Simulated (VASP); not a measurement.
Geometry relaxation, with input and output: LiS$_{2}$ (part 1 of 2)

LiS$_{2}$ (3 atoms in the cell), computed with Kohn-Sham DFT of a periodic cell, PBE, VASP PAW PBE potentials, recommended, no spin polarisation (VASP 6.6.1).

The structure derives from an entry of the Crystallography Open Database. It belongs to a series of runs on one base structure; here: O -> S on all its sites, cell and atoms relaxed.

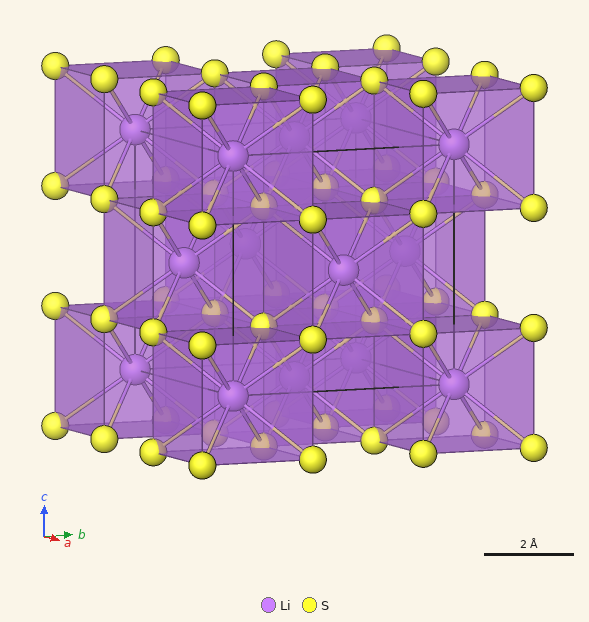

**Figure 1.** The input geometry (polyhedral view of the cell 4 times as large as that of the calculation, set on its symmetry axes, seen slightly off an axis; polyhedra are completed across the faces of the cell).

**INCAR**
```
SYSTEM = LiS2
  PREC = Accurate
  ENCUT = 600
  EDIFF = 1E-6
  ISMEAR = 0
  SIGMA = 0.1
  LREAL = .FALSE.
  LASPH = .TRUE.
  NELM = 100
  ALGO = Fast
  ISIF = 3
  LWAVE = .FALSE.
  LCHARG = .FALSE.
  GGA = PE
  IBRION = 2
  NSW = 80
  EDIFFG = -0.05
```

**KPOINTS**
```
Automatic mesh
0
G
  6 6 6
  0 0 0
```

**POSCAR**
```
LiS2
1.0
    0.0000000000      2.7420322251      2.7420322251
    2.7420322251      0.0000000000      2.7420322251
    2.7420322251      2.7420322251      0.0000000000
Li S
1 2
Direct
    0.0000000000      0.0000000000      0.0000000000
    0.2500000000      0.2500000000      0.2500000000
    0.7500000000      0.7500000000      0.7500000000
```

Command:
```bash
cat potpaw_PBE.64/Li_sv/POTCAR potpaw_PBE.64/S/POTCAR > POTCAR
mpirun -np 1 vasp_std > vasp.out
```

**OSZICAR**
```
N       E                     dE             d eps       ncg     rms          rms(c)
DAV:   1     0.718430662552E+02    0.71843E+02   -0.67150E+03   352   0.137E+03
DAV:   2    -0.616991033842E+01   -0.78013E+02   -0.74218E+02   514   0.218E+02
DAV:   3    -0.997687528599E+01   -0.38070E+01   -0.36681E+01   435   0.499E+01
DAV:   4    -0.101411590731E+02   -0.16428E+00   -0.16407E+00   573   0.101E+01
DAV:   5    -0.101427441797E+02   -0.15851E-02   -0.15848E-02   450   0.107E+00    0.120E+01
RMM:   6    -0.101175660690E+02    0.25178E-01   -0.71906E-03   364   0.665E-01    0.724E+00
RMM:   7    -0.101077565319E+02    0.98095E-02   -0.21381E-02   377   0.113E+00    0.919E-02
RMM:   8    -0.101088003759E+02   -0.10438E-02   -0.36236E-03   416   0.471E-01    0.474E-02
RMM:   9    -0.101089850271E+02   -0.18465E-03   -0.77674E-04   439   0.234E-01    0.263E-02
RMM:  10    -0.101090062668E+02   -0.21240E-04   -0.22757E-04   469   0.116E-01    0.141E-02
RMM:  11    -0.101090142788E+02   -0.80120E-05   -0.69462E-05   469   0.582E-02    0.515E-03
RMM:  12    -0.101090166889E+02   -0.24101E-05   -0.22667E-05   373   0.298E-02    0.565E-03
RMM:  13    -0.101090183735E+02   -0.16846E-05   -0.96510E-06   327   0.212E-02    0.227E-02
RMM:  14    -0.101090175336E+02    0.83986E-06   -0.42743E-06   334   0.189E-02
   1 F= -.10109018E+02 E0= -.10106084E+02  d E =-.101090E+02
       N       E                     dE             d eps       ncg     rms          rms(c)
DAV:   1    -0.113166507567E+02   -0.12076E+01   -0.24534E+01   352   0.348E+01    0.638E+00
RMM:   2    -0.105685337255E+02    0.74812E+00   -0.13944E+00   389   0.991E+00    0.411E+00
RMM:   3    -0.103657463815E+02    0.20279E+00   -0.14210E+00   403   0.838E+00    0.164E+00
RMM:   4    -0.103763300324E+02   -0.10584E-01   -0.15980E-01   420   0.342E+00    0.505E-01
RMM:   5    -0.103819954326E+02   -0.56654E-02   -0.71528E-02   457   0.184E+00    0.637E-01
RMM:   6    -0.103837299686E+02   -0.17345E-02   -0.24344E-02   458   0.106E+00    0.417E-01
RMM:   7    -0.103845753058E+02   -0.84534E-03   -0.10309E-02   437   0.701E-01    0.435E-01
RMM:   8    -0.103851867283E+02   -0.61142E-03   -0.78100E-03   439   0.578E-01    0.557E-01
RMM:   9    -0.103855410299E+02   -0.35430E-03   -0.39426E-03   483   0.391E-01    0.566E-01
RMM:  10    -0.103855796804E+02   -0.38650E-04   -0.16917E-03   466   0.246E-01    0.354E-01
RMM:  11    -0.103855985322E+02   -0.18852E-04   -0.73416E-04   481   0.166E-01    0.327E-01
RMM:  12    -0.103855835953E+02    0.14937E-04   -0.33430E-04   468   0.106E-01    0.240E-01
RMM:  13    -0.103855456732E+02    0.37922E-04   -0.13957E-04   461   0.795E-02    0.173E-01
RMM:  14    -0.103855215614E+02    0.24112E-04   -0.10412E-04   478   0.679E-02    0.105E-01
RMM:  15    -0.103855105397E+02    0.11022E-04   -0.51048E-05   465   0.510E-02    0.505E-02
RMM:  16    -0.103855038566E+02    0.66831E-05   -0.36132E-05   446   0.440E-02    0.143E-02
RMM:  17    -0.103855055095E+02   -0.16529E-05   -0.13201E-05   373   0.267E-02    0.699E-03
RMM:  18    -0.103855057975E+02   -0.28802E-06   -0.36581E-06   253   0.159E-02
   2 F= -.10385506E+02 E0= -.10381934E+02  d E =-.276488E+00
```

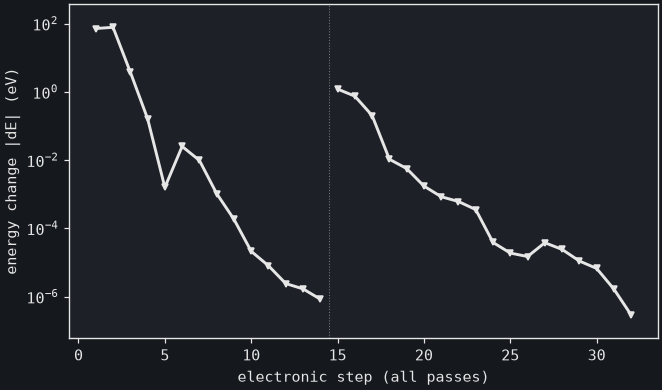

**Figure 2.** Convergence of the self-consistent field: energy change |dE| against the electronic step. Each stretch between dotted lines is the SCF of one geometry step of a relaxation. The 2 ionic steps take 14 to 18 electronic steps each. The density is held fixed in the first few steps, and dE rises again when its update begins.

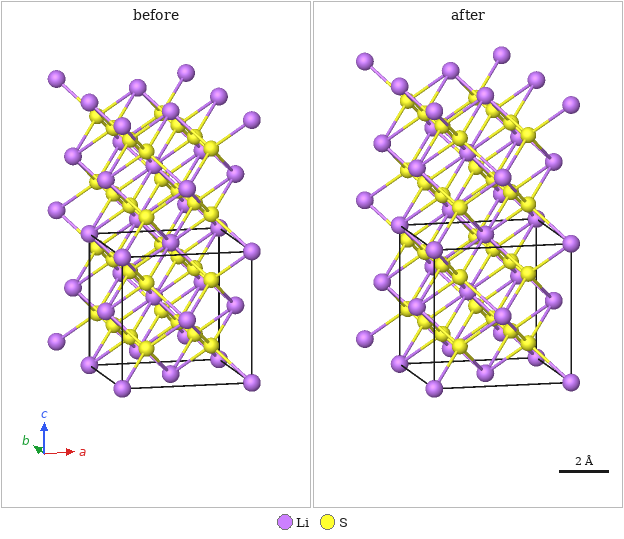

**Figure 3.** Before (left) and after (right) the relaxation, at one scale (ball-and-stick view of the cell 4 times as large as that of the calculation, set on its symmetry axes, repeated 1 × 2 × 2, seen slightly off an axis). Over 1 geometry step the energy falls by 92.2 meV per atom. All forces vanish by symmetry, so only the cell relaxes. The atoms keep their places relative to the cell (all moves are under 0.005 Å). Cell: a = b = c 5.484 → 5.792 Å (+5.6 %). Volume +17.8 %. Distances before and after: Li1–S2 2.375 → 2.508 Å. The space group stays Fm-3m (No. 225). (Atoms are counted from 1 in the order of the input.)

**Parts of OUTCAR**
```
SYSTEM = LiS2
   PREC = Accurate
   ENCUT = 600
   EDIFF = 1E-6
   ISMEAR = 0
   LREAL = .FALSE.
   LASPH = .TRUE.
   NELM = 100
   ISIF = 3
   GGA = PE
   IBRION = 2
   NSW = 80
   EDIFFG = -0.05

 ion  position               nearest neighbor table
   1  0.000  0.000  0.000-   3 2.37   3 2.37   3 2.37   2 2.37   2 2.37   2 2.37   3 2.37   2 2.37

   2  0.250  0.250  0.250-   1 2.37   1 2.37   1 2.37   1 2.37   3 2.74   3 2.74   3 2.74   3 2.74
                             3 2.74   3 2.74
   3  0.750  0.750  0.750-   1 2.37   1 2.37   1 2.37   1 2.37   2 2.74   2 2.74   2 2.74   2 2.74
                             2 2.74   2 2.74

  LATTYP: Found a face centered cubic cell.
 ALAT       =     5.4840644502

  Lattice vectors:

 A1 = (   0.0000000000,   2.7420322251,   2.7420322251)
 A2 = (   2.7420322251,   0.0000000000,   2.7420322251)
 A3 = (   2.7420322251,   2.7420322251,   0.0000000000)

Analysis of symmetry for initial positions (statically):
=====================================================================
 Subroutine PRICEL returns:
 Original cell was already a primitive cell.

 Routine SETGRP: Setting up the symmetry group for a
 face centered cubic supercell.

 Subroutine GETGRP returns: Found 48 space group operations
 (whereof 48 operations were pure point group operations)
 out of a pool of 48 trial point group operations.

The static configuration has the point symmetry O_h .

Analysis of symmetry for dynamics (positions and initial velocities):
=====================================================================
 Subroutine PRICEL returns:
 Original cell was already a primitive cell.

 Routine SETGRP: Setting up the symmetry group for a
 face centered cubic supercell.

 Subroutine GETGRP returns: Found 48 space group operations
 (whereof 48 operations were pure point group operations)
 out of a pool of 48 trial point group operations.

The dynamic configuration has the point symmetry O_h .

 Subroutine INISYM returns: Found 48 space group operations
 (whereof 48 operations are pure point group operations),
 and found     1 'primitive' translations

----------------------------------------------------------------------------------------

                                     Primitive cell

  volume of cell :      41.2333

  direct lattice vectors                    reciprocal lattice vectors
     0.000000000  2.742032225  2.742032225    -0.182346508  0.182346508  0.182346508
     2.742032225  0.000000000  2.742032225     0.182346508 -0.182346508  0.182346508
     2.742032225  2.742032225  0.000000000     0.182346508  0.182346508 -0.182346508

  length of vectors
     3.877819161  3.877819161  3.877819161     0.315833416  0.315833416  0.315833416

  position of ions in fractional coordinates (direct lattice)
     0.000000000  0.000000000  0.000000000
     0.250000000  0.250000000  0.250000000
     0.750000000  0.750000000  0.750000000

  ion indices of the primitive-cell ions
   primitive index   ion index
                 1           1
                 2           2
                 3           3

----------------------------------------------------------------------------------------

 KPOINTS: Automatic mesh

Automatic generation of k-mesh.
 Grid dimensions read from file:
 generate k-points for:    6    6    6

 Generating k-lattice:

  Cartesian coordinates                     Fractional coordinates (reciprocal lattice)
    -0.030391085  0.030391085  0.030391085     0.166666667  0.000000000  0.000000000
     0.030391085 -0.030391085  0.030391085     0.000000000  0.166666667  0.000000000
     0.030391085  0.030391085 -0.030391085     0.000000000  0.000000000  0.166666667

  Length of vectors
     0.052638903  0.052638903  0.052638903

  Shift w.r.t. Gamma in fractional coordinates (k-lattice)
     0.000000000  0.000000000  0.000000000

 Subroutine IBZKPT returns following result:
 ===========================================

 Found     16 irreducible k-points:

 Following reciprocal coordinates:
            Coordinates               Weight
  0.000000  0.000000  0.000000      1.000000
  0.166667  0.000000  0.000000      8.000000
  0.333333  0.000000  0.000000      8.000000
  0.500000  0.000000  0.000000      4.000000
  0.166667  0.166667  0.000000      6.000000
  0.333333  0.166667  0.000000     24.000000
  0.500000  0.166667  0.000000     24.000000
 -0.333333  0.166667  0.000000     24.000000
 -0.166667  0.166667  0.000000     12.000000
  0.333333  0.333333  0.000000      6.000000
  0.500000  0.333333  0.000000     24.000000
 -0.333333  0.333333  0.000000     12.000000
  0.500000  0.500000  0.000000      3.000000
  0.500000  0.333333  0.166667     24.000000
 -0.333333  0.333333  0.166667     24.000000
 -0.333333  0.500000  0.166667     12.000000
   k-points           NKPTS =     16   k-points in BZ     NKDIM =     16   number of bands    NBANDS=     11
   number of dos      NEDOS =    301   number of ions     NIONS =      3
   total plane-waves  NPLWV =  32768
   dimension x,y,z NGX =    32 NGY =   32 NGZ =   32
   dimension x,y,z NGXF=    64 NGYF=   64 NGZF=   64
   ions per type =               1   2
   NGX,Y,Z   is equivalent  to a cutoff of  13.72, 13.72, 13.72 a.u.
   NGXF,Y,Z  is equivalent  to a cutoff of  27.44, 27.44, 27.44 a.u.
 SYSTEM =  LiS2
   PREC   = accura    normal or accurate (medium, high low for compatibility)
   ISTART =      0    job   : 0-new  1-cont  2-samecut
   ICHARG =      2    charge: 1-file 2-atom 10-const
   ISPIN  =      1    spin polarized calculation?
   LNONCOLLINEAR =      F non collinear calculations
   LSORBIT =      F    spin-orbit coupling
   LASPH  =      T    aspherical Exc in radial PAW
   ENCUT  =  600.0 eV  44.10 Ry    6.64 a.u.   7.74  7.74  7.74*2*pi/ulx,y,z
   NELM   =    100;   NELMIN=  2; NELMDL= -5     # of ELM steps
   EDIFF  = 0.1E-05   stopping-criterion for ELM
   LREAL  =      F    real-space projection
   EDIFFG = -.5E-01   stopping-criterion for IOM
   NSW    =     80    number of steps for IOM
   IBRION =      2    ionic relax: 0-MD 1-quasi-New 2-CG
   NFREE  =      1    steps in history (QN), initial steepest desc. (CG)
   ISIF   =      3    stress and relaxation
   ISYM   =      2    0-nonsym 1-usesym 2-fastsym
   POTIM  = 0.5000    time-step for ionic-motion
   TEBEG  =    0.0;   TEEND  =   0.0 temperature during run
   PSTRESS=    0.0 pullay stress
   NELECT =      15.0000    total number of electrons
   NUPDOWN=      -1.0000    fix difference up-down
   EMIN   =  10.00;   EMAX   =-10.00  energy-range for DOS
   EFERMI =   0.00;   METHOD = LEGACY
   ISMEAR =     0;   SIGMA  =   0.10  broadening in eV -4-tet -1-fermi 0-gaus
   EFERMI_NEDOS =   21; number of points for ismear=-14 and -15
   IALGO  =     68    algorithm
   IMIX   =      4    mixing-type and parameters
     AMIX     =   0.40;   BMIX     =  1.00
     AMIX_MAG =   1.60;   BMIX_MAG =  1.00
  volume/ion in A,a.u.               =      13.74        92.75
  Fermi-wavevector in a.u.,A,eV,Ry     =   1.168663  2.208453 18.582479  1.365774
  Thomas-Fermi vector in A             =   2.305147
   LORBIT       =      0    0 simple, 1 ext, 2 COOP (PROOUT), +10 PAW based schemes
   GGA     = PE    functional components
   LHFCALC =     F    Hartree Fock is set to
   AEXX    =    0.0000 exact exchange contribution
   IVDW    =     0    specifies the selected vdW correction
   LEPSILON=     F    determine dielectric tensor
   LRPA    =     F    only Hartree local field effects (RPA)
 conjugate gradient relaxation of ions
 non-spin polarized calculation
 RMM-DIIS sequential band-by-band and
 Gauss-broadening in eV      SIGMA  =   0.10
  energy-cutoff  :      600.00
  volume of cell :       41.23
 maximum number of plane-waves:      1384
   NGX = 15   NGY = 15   NGZ = 15

--------------------------------------- Ionic step        1  -------------------------------------------
```

The PBE cell relaxation behind this (3 atoms in its input) took 11 s of wall time on one MPI rank of Intel Xeon 6975P-C (Granite Rapids). The host was shared, so the time is rough.
